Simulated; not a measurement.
# Simulated emission lines of ZnS

ZnS, hexagonal, space group P6₃mc (No. 186), a = 3.824 Å and c = 31.200 Å. An LDA calculation by the program (a plane-wave cutoff of 420 eV and 6 × 6 × 1 k-points); the density of states was taken on 12 × 12 × 2 k-points. Each emission line was made from the density of states around the emitting atom, broadened by 0.5 eV (Gaussian, full width), by the core hole's lifetime and by 0.08 eV more for each eV of depth, for the lifetime of the hole that is left in the band, without transition matrix elements; energies count from the valence-band top, not from the core level.

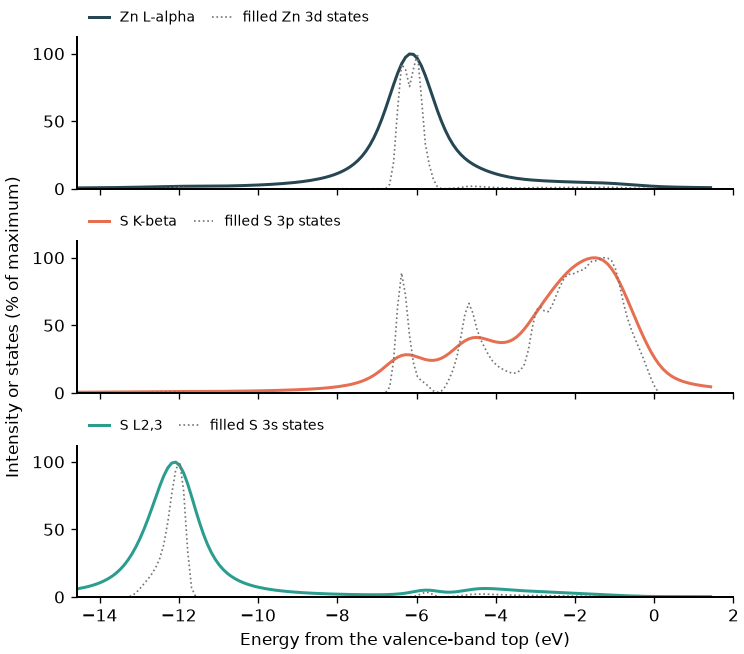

Maxima of at least 15 % of a line's height: Zn L-alpha at −6.2 eV; S K-beta at −6.3 eV (28 %), −4.5 eV (41 %) and −1.5 eV (100 %); S L2,3 at −12.1 eV. Each line shows only some of the states around its own atom: Zn L-alpha the d states of Zn; S K-beta the p states of S; S L2,3 the s and d states of S (this run's projection holds S 3s alone).

With LDA, a closed shell like Zn 3d comes out too close to the valence-band top. ZnS normally takes another structure (F4̄3m).

The run (SCF, bands and DOS, LDA, ZnS, 20 atoms, k-mesh 6×6×1, cutoff 420 eV, dense mesh 12×12×2) took 1.8 min on 4 threads of Intel Xeon Platinum 8559C (Emerald Rapids), shared host.
